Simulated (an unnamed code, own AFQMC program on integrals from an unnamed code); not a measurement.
**SiNH₂ (doublet): quantum Monte Carlo beside coupled cluster at scale of all distances = 1.512, cc-pVDZ**

Aim: compute SiNH₂ (doublet) with auxiliary-field quantum Monte Carlo on the same integrals as coupled cluster, and set the energies side by side.

Computed with the unnamed code, Gaussian basis, and an in-house AFQMC program on its integrals; all values are calculated. Level: cc-pVDZ, frozen cores.

To be run: PBE (unrestricted); r2SCAN (unrestricted); PBE0 (unrestricted); B3LYP (unrestricted); wB97M-V (unrestricted); B2PLYP (unrestricted); CCSD(T) on UHF; CCSDT(Q) on UHF; Phaseless AFQMC, CISD trial on UHF; Phaseless AFQMC, single-determinant trial on UHF.

### Step 1. The system

The geometry derives from a PBE0/def2-TZVP stationary point (not a proven minimum). All distances are scaled together.

4 atoms, charge 0, spin multiplicity 2.

Atoms are counted from 1 here; the program's logs count them from 0.

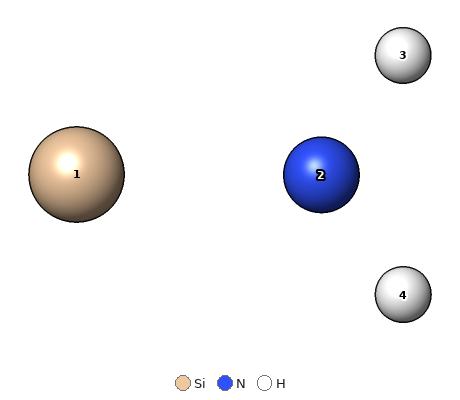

The structure; silicon light orange, nitrogen blue, hydrogen white; atoms are numbered from 1 in the order of the file.

Geometry (Å):

```
atom    x (Å)     y (Å)     z (Å)
 Si1  0.00000   0.00000   0.97604
  N2  0.00000   0.00000  -1.60262
  H3  0.00000   1.26251  -2.46305
  H4  0.00000  -1.26251  -2.46305
```

### Step 2. PBE (unrestricted)

Input file in.yaml:

```yaml
crystal:
  periodic: [false, false, false]
  atoms:
    - {symbol: Si, position_ang: [0.000000, 0.000000, 0.976044]}
    - {symbol: N, position_ang: [0.000000, 0.000000, -1.602624]}
    - {symbol: H, position_ang: [0.000000, 1.262509, -2.463047]}
    - {symbol: H, position_ang: [0.000000, -1.262509, -2.463047]}
basis:
  gaussian: {orbitals: cc-pVDZ}
magnetization: {spin_polarized: true, initial_magnetization: 1}
hamiltonian: {xc: {name: PBE}}
output: {orbitals: {seedname: orbitals}}
```

Started as:

```console
dft run in.yaml --threads 1 --pin off --events-out ev --progress --plain --max-ram 1382MiB
```

The program printed:

```text
Functional definition: PBE
  name "PBE"
  cite "Perdew, Burke & Ernzerhof, Phys. Rev. Lett. 77, 3865 (1996) doi:10.1103/PhysRevLett.77.3865"
  parent pbe
  parameter kappa = 0.804
  parameter beta = 0.06672455060314922
  exchange = pbe_x(kappa = kappa, mu = beta*pi^2/3)
  correlation = pbe_c(beta = beta)
552 factors; their error is unknown
mean field evaluation 1: about -9368.3723 eV, gradient 5.1e1 eV
mean field evaluation 2: about -9196.4993 eV, gradient 1.0e2 eV
mean field evaluation 4: about -9301.7711 eV, gradient 8.6e1 eV
mean field evaluation 8: about -9378.2118 eV, gradient 2.2e1 eV
mean field evaluation 16: about -9385.8712 eV, gradient 3.3e0 eV
mean field evaluation 32: about -9385.0199 eV, gradient 4.0e0 eV
mean field evaluation 64: about -9385.6334 eV, gradient 1.4e-2 eV
mean field evaluation 96: about -9386.3257 eV, gradient 2.1e0 eV
mean field evaluation 128: about -9383.6991 eV, gradient 1.5e1 eV
mean field evaluation 160: about -9386.3037 eV, gradient 9.0e-1 eV
mean field -9386.41930592 eV, -344.9445471489 hartree, gradient 1.8e-5 eV, S^2 1.146206; 11 other end points of the search recorded, 0 dependent functions left out
reference -9386.41933443 eV, -344.9445481969 hartree; 12, 11 occupied and 30, 31 virtual orbitals, 552 factors
Total energy: -9386.41933443 eV, -344.9445481969 hartree
```

It took 6 s on 1 thread of Intel Xeon Platinum 8488C (Sapphire Rapids), shared host.

From the report: ⟨S²⟩ of the determinant 1.146 (pure doublet: 0.75).

### Step 3. r2SCAN (unrestricted)

Edit in.yaml of step 2 so:

```diff
@@ -10,3 +10,2 @@
 magnetization: {spin_polarized: true, initial_magnetization: 1}
-hamiltonian: {xc: {name: PBE}}
-output: {orbitals: {seedname: orbitals}}
+hamiltonian: {xc: {name: r2SCAN}}
```

Same command.

The program printed:

```text
Functional definition: r2SCAN
  name "r2SCAN"
  cite "Furness, Kaplan, Ning, Perdew & Sun, J. Phys. Chem. Lett. 11, 8208 (2020) doi:10.1021/acs.jpclett.0c02405"
  cite "Furness, Kaplan, Ning, Perdew & Sun, J. Phys. Chem. Lett. 11, 9248 (2020) doi:10.1021/acs.jpclett.0c03077"
  parent r2scan
  parameter k0 = 0.174
  parameter k1 = 0.065
  parameter a1 = 4.9479
  exchange = r2scan_x(k0 = k0, k1 = k1, a1 = a1)
  correlation = r2scan_c
552 factors; their error is unknown
mean field evaluation 1: about -9373.6426 eV, gradient 4.7e1 eV
mean field evaluation 2: about -9214.8878 eV, gradient 1.0e2 eV
mean field evaluation 4: about -9322.0980 eV, gradient 8.4e1 eV
mean field evaluation 8: about -9383.6096 eV, gradient 1.8e1 eV
mean field evaluation 16: about -9390.2298 eV, gradient 1.6e-1 eV
mean field evaluation 32: about -9390.0683 eV, gradient 1.4e-1 eV
mean field evaluation 64: about -9384.6777 eV, gradient 1.9e1 eV
mean field evaluation 96: about -9389.4309 eV, gradient 1.6e-1 eV
mean field evaluation 128: about -9389.9765 eV, gradient 1.4e0 eV
mean field evaluation 160: about -9389.9338 eV, gradient 1.8e0 eV
mean field -9390.23034068 eV, -345.0846000931 hartree, gradient 4.9e-5 eV, S^2 1.352083; 19 other end points of the search recorded, 0 dependent functions left out
reference -9390.23035085 eV, -345.0846004668 hartree; 12, 11 occupied and 30, 31 virtual orbitals, 552 factors
Total energy: -9390.23035085 eV, -345.0846004668 hartree
```

It took 14 s on 1 thread of Intel Xeon Platinum 8488C (Sapphire Rapids), shared host.

From the report: ⟨S²⟩ of the determinant 1.352 (pure doublet: 0.75). The determinant is far from a pure spin state, so its energy mixes those of several spin states (harmless only where they are near-degenerate, as at dissociation).

### Step 4. PBE0 (unrestricted)

Edit in.yaml of step 3 so:

```diff
@@ -10,2 +10,3 @@
 magnetization: {spin_polarized: true, initial_magnetization: 1}
-hamiltonian: {xc: {name: r2SCAN}}
+hamiltonian: {xc: {name: PBE0}}
+output: {orbitals: {seedname: orbitals}}
```

The command is unchanged.

The program printed:

```text
Functional definition: PBE0
  name "PBE0"
  cite "Adamo & Barone, J. Chem. Phys. 110, 6158 (1999) doi:10.1063/1.478522"
  cite "Perdew, Burke & Ernzerhof, Phys. Rev. Lett. 77, 3865 (1996) doi:10.1103/PhysRevLett.77.3865"
  parent pbe
  parameter a = 0.25
  parameter kappa = 0.804
  parameter beta = 0.06672455060314922
  exchange = (1 - a)*pbe_x(kappa = kappa, mu = beta*pi^2/3) + a*exact_x
  correlation = pbe_c(beta = beta)
416 factors; integrals over basis functions are off by at most 5.4e-4 eV
mean field evaluation 1: about -9371.5338 eV, gradient 4.4e1 eV
mean field evaluation 2: about -9227.2074 eV, gradient 9.9e1 eV
mean field evaluation 4: about -9361.9255 eV, gradient 5.5e1 eV
mean field evaluation 8: about -9380.0571 eV, gradient 1.8e1 eV
mean field evaluation 16: about -9386.4004 eV, gradient 2.6e0 eV
mean field evaluation 32: about -9385.6084 eV, gradient 9.1e-1 eV
mean field evaluation 64: about -9385.5829 eV, gradient 1.1e0 eV
mean field evaluation 96: about -9386.1585 eV, gradient 2.1e0 eV
mean field -9386.51792282 eV, -344.9481712532 hartree, gradient 1.3e-5 eV, S^2 1.425372; 12 other end points of the search recorded, 0 dependent functions left out
reference -9386.51794388 eV, -344.9481720274 hartree; 12, 11 occupied and 30, 31 virtual orbitals, 416 factors
Total energy: -9386.51794388 eV, -344.9481720274 hartree
```

It took 5.5 s on 1 thread of Intel Xeon Platinum 8488C (Sapphire Rapids), shared host.

From the report: ⟨S²⟩ of the determinant 1.425 (pure doublet: 0.75). The determinant is far from a pure spin state, so its energy mixes those of several spin states (harmless only where they are near-degenerate, as at dissociation).

### Step 5. B3LYP (unrestricted)

Edit in.yaml of step 4 so:

```diff
@@ -10,3 +10,2 @@
 magnetization: {spin_polarized: true, initial_magnetization: 1}
-hamiltonian: {xc: {name: PBE0}}
-output: {orbitals: {seedname: orbitals}}
+hamiltonian: {xc: {name: B3LYP}}
```

Launched as before.

The program printed:

```text
Functional definition: B3LYP
  name "B3LYP"
  cite "Stephens, Devlin, Chabalowski & Frisch, J. Phys. Chem. 98, 11623 (1994) doi:10.1021/j100096a001"
  cite "Becke, Phys. Rev. A 38, 3098 (1988) doi:10.1103/PhysRevA.38.3098"
  cite "Lee, Yang & Parr, Phys. Rev. B 37, 785 (1988) doi:10.1103/PhysRevB.37.785"
  cite "Vosko, Wilk & Nusair, Can. J. Phys. 58, 1200 (1980) doi:10.1139/p80-159"
  parameter a0 = 0.2
  parameter ax = 0.72
  parameter ac = 0.81
  exchange = (1 - a0 - ax)*slater_x + ax*b88_x + a0*exact_x
  correlation = (1 - ac)*vwn_rpa_c + ac*lyp_c
416 factors; integrals over basis functions are off by at most 5.4e-4 eV
mean field evaluation 1: about -9375.8811 eV, gradient 4.7e1 eV
mean field evaluation 2: about -9222.5106 eV, gradient 1.0e2 eV
mean field evaluation 4: about -9354.4941 eV, gradient 6.8e1 eV
mean field evaluation 8: about -9385.6108 eV, gradient 1.9e1 eV
mean field evaluation 16: about -9391.5899 eV, gradient 5.5e-2 eV
mean field evaluation 32: about -9392.2925 eV, gradient 3.8e-6 eV
mean field evaluation 64: about -9390.7201 eV, gradient 1.0e1 eV
mean field evaluation 96: about -9391.6859 eV, gradient 1.5e0 eV
mean field evaluation 128: about -9391.6465 eV, gradient 3.1e0 eV
mean field -9392.44020385 eV, -345.1658110668 hartree, gradient 3.6e-6 eV, S^2 1.299995; 13 other end points of the search recorded, 0 dependent functions left out
reference -9392.44039646 eV, -345.1658181453 hartree; 12, 11 occupied and 30, 31 virtual orbitals, 416 factors
Total energy: -9392.44039646 eV, -345.1658181453 hartree
```

It took 6 s on 1 thread of Intel Xeon Platinum 8488C (Sapphire Rapids), shared host.

From the report: ⟨S²⟩ of the determinant 1.300 (pure doublet: 0.75). The determinant is far from a pure spin state, so its energy mixes those of several spin states (harmless only where they are near-degenerate, as at dissociation).

### Step 6. wB97M-V (unrestricted)

Edit in.yaml of step 5 so:

```diff
@@ -10,2 +10,3 @@
 magnetization: {spin_polarized: true, initial_magnetization: 1}
-hamiltonian: {xc: {name: B3LYP}}
+hamiltonian: {xc: {name: wB97M-V}}
+output: {orbitals: {seedname: orbitals}}
```

Same command.

The program printed:

```text
Functional definition: wB97M-V
  name "wB97M-V"
  cite "Mardirossian & Head-Gordon, J. Chem. Phys. 144, 214110 (2016) doi:10.1063/1.4952647"
  cite "Becke, J. Chem. Phys. 107, 8554 (1997) doi:10.1063/1.475007"
  cite "Vydrov & Van Voorhis, J. Chem. Phys. 133, 244103 (2010) doi:10.1063/1.3521275"
  # Of w^i u^j: cxij and so on, Table III.
  parameter omega = 0.3/bohr
  parameter cx = 0.15
  parameter cx01 = 1.007
  parameter cx10 = 0.259
  parameter css00 = 0.443
  parameter css04 = -1.437
  parameter css10 = -4.535
  parameter css20 = -3.390
  parameter css43 = 4.278
  parameter cos00 = 1.000
  parameter cos10 = 1.358
  parameter cos20 = 2.924
  parameter cos21 = -8.812
  parameter cos60 = -1.390
  parameter cos61 = 9.142
  parameter b = 6.0
  parameter c = 0.01
  gx(w, u) = 1 - cx + cx01*u + cx10*w
  gss(w, u) = css00 + css04*u^4 + css10*w + css20*w^2 + css43*w^4*u^3
  gos(w, u) = cos00 + cos10*w + (cos20 + cos21*u)*w^2 + (cos60 + cos61*u)*w^6
  exchange = spin_sum(e_x_unif_sr(omega)*gx(b97_w, b97_u_x)) + cx*exact_x_sr(omega) + exact_x_lr(omega)
  correlation = spin_sum(e_c_pw_mod_same_spin*gss(b97_w, b97_u_same))
      + integral(e_c_pw_mod_opposite_spin*gos(b97_w_opposite, b97_u_opposite)) + vv10(b, c)
416 factors; integrals over basis functions are off by at most 5.4e-4 eV
133 factors; integrals over basis functions are off by at most 1.5e-5 eV
mean field evaluation 1: about -9377.0560 eV, gradient 4.0e1 eV
mean field evaluation 2: about -9262.2809 eV, gradient 1.0e2 eV
mean field evaluation 4: about -9388.4373 eV, gradient 4.1e0 eV
mean field evaluation 8: about -9388.7150 eV, gradient 6.2e-1 eV
mean field evaluation 16: about -9389.5017 eV, gradient 8.4e-2 eV
mean field evaluation 32: about -9388.9472 eV, gradient 1.5e0 eV
mean field evaluation 64: about -9389.6861 eV, gradient 4.6e0 eV
mean field evaluation 96: about -9389.4095 eV, gradient 6.8e-1 eV
mean field -9390.18609992 eV, -345.0829742754 hartree, gradient 1.1e-5 eV, S^2 1.400068; 13 other end points of the search recorded, 0 dependent functions left out
reference -9390.18613255 eV, -345.0829754745 hartree; 12, 11 occupied and 30, 31 virtual orbitals, 416 factors
Total energy: -9390.18613255 eV, -345.0829754745 hartree
```

It took 18 s on 1 thread of Intel Xeon Platinum 8488C (Sapphire Rapids), shared host.

From the report: ⟨S²⟩ of the determinant 1.400 (pure doublet: 0.75). The determinant is far from a pure spin state, so its energy mixes those of several spin states (harmless only where they are near-degenerate, as at dissociation).

### Step 7. B2PLYP (unrestricted)

Edit in.yaml of step 6 so:

```diff
@@ -10,3 +10,3 @@
 magnetization: {spin_polarized: true, initial_magnetization: 1}
-hamiltonian: {xc: {name: wB97M-V}}
-output: {orbitals: {seedname: orbitals}}
+hamiltonian: {xc: {name: B2PLYP}}
+correlation: {electrons: outside_noble_gas}
```

Same command.

The program printed:

```text
Functional definition: B2PLYP
  name "B2PLYP"
  cite "Grimme, J. Chem. Phys. 124, 034108 (2006) doi:10.1063/1.2148954"
  cite "Becke, Phys. Rev. A 38, 3098 (1988) doi:10.1103/PhysRevA.38.3098"
  cite "Lee, Yang & Parr, Phys. Rev. B 37, 785 (1988) doi:10.1103/PhysRevB.37.785"
  parameter a = 0.53
  parameter c = 0.27
  exchange = (1 - a)*b88_x + a*exact_x
  correlation = (1 - c)*lyp_c + c*(mp2_os + mp2_ss)
416 factors; integrals over basis functions are off by at most 5.4e-4 eV
mean field evaluation 1: about -9370.9388 eV, gradient 3.9e1 eV
mean field evaluation 2: about -9370.9487 eV, gradient 3.9e1 eV
mean field evaluation 4: about -9378.8645 eV, gradient 1.5e1 eV
mean field evaluation 8: about -9382.5338 eV, gradient 1.4e0 eV
mean field evaluation 16: about -9383.5835 eV, gradient 3.0e-1 eV
mean field evaluation 32: about -9378.1264 eV, gradient 2.4e1 eV
mean field evaluation 64: about -9384.2059 eV, gradient 3.4e-1 eV
mean field evaluation 96: about -9384.2106 eV, gradient 1.2e-2 eV
mean field evaluation 128: about -9384.0878 eV, gradient 2.6e0 eV
mean field evaluation 160: about -9339.5889 eV, gradient 4.6e1 eV
mean field evaluation 192: about -9384.4263 eV, gradient 9.1e-1 eV
mean field -9384.46690237 eV, -344.8727976421 hartree, gradient 5.8e-6 eV, S^2 1.826607; 13 other end points of the search recorded, 0 dependent functions left out
6 core orbitals not correlated: weight in the atoms' cores, before any rotation towards them, 1.000 or more for the frozen orbitals, at most 0.000 for the correlated occupied ones
reference -9384.46702162 eV, -344.8728020243 hartree; 6, 5 occupied and 30, 31 virtual orbitals, 416 factors
second order -7.73991948 eV of doubles, -0.00000000 eV of singles
Total energy: -9386.55679988 eV, -344.9495999588 hartree
```

Wall time 7.5 s (1 thread of Intel Xeon Platinum 8488C (Sapphire Rapids), shared host).

From the report: ⟨S²⟩ of the determinant 1.827 (pure doublet: 0.75). The determinant is far from a pure spin state, so its energy mixes those of several spin states (harmless only where they are near-degenerate, as at dissociation).

### Step 8. CCSD(T) on UHF

Edit in.yaml of step 7 so:

```diff
@@ -10,3 +10,2 @@
 magnetization: {spin_polarized: true, initial_magnetization: 1}
-hamiltonian: {xc: {name: B2PLYP}}
-correlation: {electrons: outside_noble_gas}
+correlation: {method: ccsd_t, electrons: outside_noble_gas, hamiltonian_folder: ham}
```

Launched as before.

The program printed:

```text
Functional definition: HF
  name "HF"
  cite "Fock, Z. Phys. 61, 126 (1930) doi:10.1007/BF01340294"
  parent pbe
  exchange = exact_x
  correlation = 0
416 factors; integrals over basis functions are off by at most 5.4e-4 eV
mean field evaluation 1: about -9355.9649 eV, gradient 3.0e1 eV
mean field evaluation 2: about -9355.9903 eV, gradient 3.0e1 eV
mean field evaluation 4: about -9363.2430 eV, gradient 6.2e0 eV
mean field evaluation 8: about -9364.6523 eV, gradient 1.5e0 eV
mean field evaluation 16: about -9366.7638 eV, gradient 3.6e-1 eV
mean field evaluation 32: about -9367.1124 eV, gradient 1.2e-1 eV
mean field evaluation 64: about -9365.9013 eV, gradient 3.8e-1 eV
mean field evaluation 96: about -9364.7553 eV, gradient 1.2e0 eV
mean field evaluation 128: about -9366.7655 eV, gradient 3.1e-4 eV
mean field evaluation 160: about -9365.9415 eV, gradient 1.9e-6 eV
mean field evaluation 192: about -9368.2665 eV, gradient 3.5e-1 eV
mean field evaluation 224: about -9368.1192 eV, gradient 1.1e0 eV
mean field evaluation 256: about -9365.0894 eV, gradient 8.3e0 eV
mean field evaluation 288: about -9365.3084 eV, gradient 5.2e0 eV
mean field evaluation 320: about -9367.6545 eV, gradient 3.1e-1 eV
mean field evaluation 352: about -9365.4361 eV, gradient 1.2e1 eV
mean field evaluation 384: about -9367.6546 eV, gradient 1.3e-1 eV
mean field evaluation 416: about -9364.6914 eV, gradient 1.3e1 eV
mean field evaluation 448: about -9366.2024 eV, gradient 1.0e0 eV
mean field evaluation 480: about -9366.1123 eV, gradient 1.4e0 eV
mean field evaluation 512: about -9367.0919 eV, gradient 2.9e-1 eV
mean field evaluation 544: about -9367.1039 eV, gradient 1.7e-1 eV
mean field evaluation 576: about -9367.1092 eV, gradient 8.6e-2 eV
mean field evaluation 608: about -9367.1031 eV, gradient 1.8e-1 eV
mean field evaluation 640: about -9366.7163 eV, gradient 1.9e0 eV
mean field evaluation 672: about -9366.8908 eV, gradient 2.1e0 eV
mean field evaluation 704: about -9366.9756 eV, gradient 3.4e-1 eV
mean field evaluation 736: about -9367.1132 eV, gradient 1.2e-1 eV
mean field evaluation 768: about -9367.1066 eV, gradient 1.2e-1 eV
mean field evaluation 800: about -9367.1081 eV, gradient 8.8e-2 eV
mean field evaluation 832: about -9367.1887 eV, gradient 2.0e0 eV
mean field evaluation 864: about -9367.1154 eV, gradient 1.5e0 eV
mean field evaluation 896: about -9366.9256 eV, gradient 3.4e-1 eV
mean field evaluation 928: about -9366.7640 eV, gradient 1.4e-1 eV
mean field evaluation 960: about -9365.6076 eV, gradient 6.1e-1 eV
mean field evaluation 992: about -9365.6955 eV, gradient 3.3e-1 eV
mean field evaluation 1024: about -9365.6961 eV, gradient 3.3e-1 eV
mean field evaluation 1056: about -9360.7633 eV, gradient 2.4e1 eV
mean field evaluation 1088: about -9363.4873 eV, gradient 1.9e1 eV
mean field evaluation 1120: about -9362.4720 eV, gradient 1.8e1 eV
mean field evaluation 1152: about -9363.5424 eV, gradient 1.8e1 eV
mean field evaluation 1184: about -9364.4583 eV, gradient 8.9e0 eV
mean field -9368.27397628 eV, -344.2777185841 hartree, gradient 1.5e-6 eV, S^2 2.520256; 21 other end points of the search recorded, 0 dependent functions left out
determinant -9368.27397628 eV, -344.2777185841 hartree, with singles and doubles -9374.93889684 eV, -344.5226498970 hartree
determinant -9367.89077899 eV, -344.2636363434 hartree, with singles and doubles -9374.59103860 eV, -344.5098663426 hartree
determinant -9367.81902788 eV, -344.2609995389 hartree, with singles and doubles -9374.35172255 eV, -344.5010716399 hartree
determinant -9367.70200702 eV, -344.2566991016 hartree, with singles and doubles -9374.22720769 eV, -344.4964958031 hartree
determinant -9367.65527761 eV, -344.2549818274 hartree, with singles and doubles -9374.13396990 eV, -344.4930693777 hartree
determinant -9366.76547296 eV, -344.2222821097 hartree, with singles and doubles -9373.90385009 eV, -344.4846126305 hartree
determinant -9366.67242138 eV, -344.2188625272 hartree, with singles and doubles -9373.79152423 eV, -344.4804847314 hartree
determinant -9366.03060819 eV, -344.1952763273 hartree, with singles and doubles -9372.62943597 eV, -344.4377787757 hartree
determinant -9365.94151849 eV, -344.1920023415 hartree, with singles and doubles -9373.79010614 eV, -344.4804326174 hartree
determinant -9364.82709437 eV, -344.1510480102 hartree, with singles and doubles -9373.52500233 eV, -344.4706902321 hartree
determinant -9368.27397628 eV, -344.2777185841 hartree, with singles and doubles -9374.99782179 eV, -344.5248153491 hartree
determinant -9367.89077899 eV, -344.2636363434 hartree, with singles and doubles -9374.66598300 eV, -344.5126204982 hartree
6 core orbitals not correlated: weight in the atoms' cores, before any rotation towards them, 1.000 or more for the frozen orbitals, at most 0.000 for the correlated occupied ones
reference -9368.27397628 eV, -344.2777185841 hartree; 6, 5 occupied and 30, 31 virtual orbitals, 416 factors
second order -4.67491177 eV of doubles, -0.00000000 eV of singles
cycle   1  -6.72384765 eV  change   -2.1e-6 eV  update   4.2e-6
cycle   2  -6.72385544 eV  change   -7.8e-6 eV  update   3.3e-6
cycle   3  -6.72386346 eV  change   -8.0e-6 eV  update   2.1e-6
cycle   4  -6.72386924 eV  change   -5.8e-6 eV  update   1.2e-6
perturbative correction -0.26238461 eV, -0.0096424567 hartree
WARN: the results are in doubt because among natural orbitals full CI differs from the method by -0.094 eV
Total energy: -9375.26023014 eV, -344.5344586779 hartree
In doubt: among natural orbitals full CI differs from the method by -0.094 eV
```

Wall time 10 s (1 thread of Intel Xeon Platinum 8488C (Sapphire Rapids), shared host).

From the report: ⟨S²⟩ of the determinant 2.520 (pure doublet: 0.75); correlation -6.9863 eV; T1 0.094; largest double amplitude 0.11. The determinant is far from a pure spin state, so its energy mixes those of several spin states (harmless only where they are near-degenerate, as at dissociation). The program marks this result as in doubt; its last lines say why.

This run also writes the integrals to the folder ham.

[end of part 1 of 2]
